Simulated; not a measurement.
# Atoms in MgO

MgO (space group P6₃/mmc, No. 194); a = 3.494 Å and c = 4.194 Å. The picture shows the structure after relaxing cell and atoms with PBEsol.

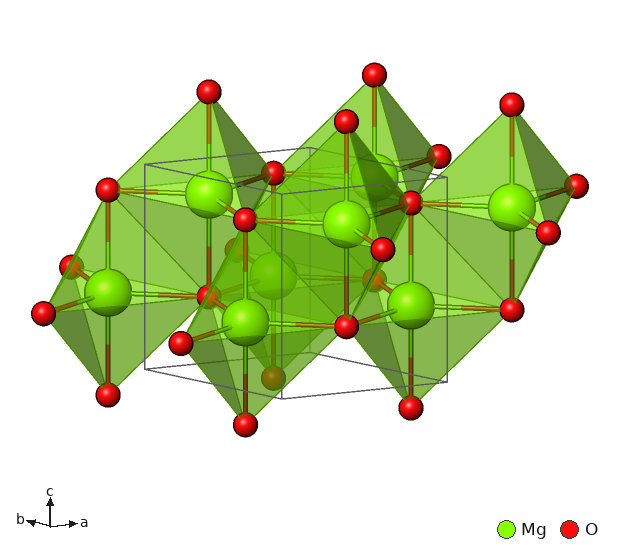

The Mg atoms sit inside the shaded polyhedra. Thin lines mark the conventional cell. Atoms beyond the cell are drawn where they complete the neighbours of those inside.

Each Mg has five O neighbours, 2.02–2.10 Å away, at the corners of a trigonal bipyramid. The MgO₅ trigonal bipyramids share edges and corners with one another. Each O is bound to five Mg. The bonds link all atoms into one three-dimensional net.

The conventional cell holds 2 formula units in 44.3 Å³, which makes a density of 3.02 g/cm³. This is not the usual form of MgO, which has the space group Fm3̄m.

Run time: 13 s on 2 threads of Arm Neoverse N1, shared host (cell relaxation, PBEsol, MgO, 4 atoms, k-mesh 9×9×6, cutoff 420 eV).
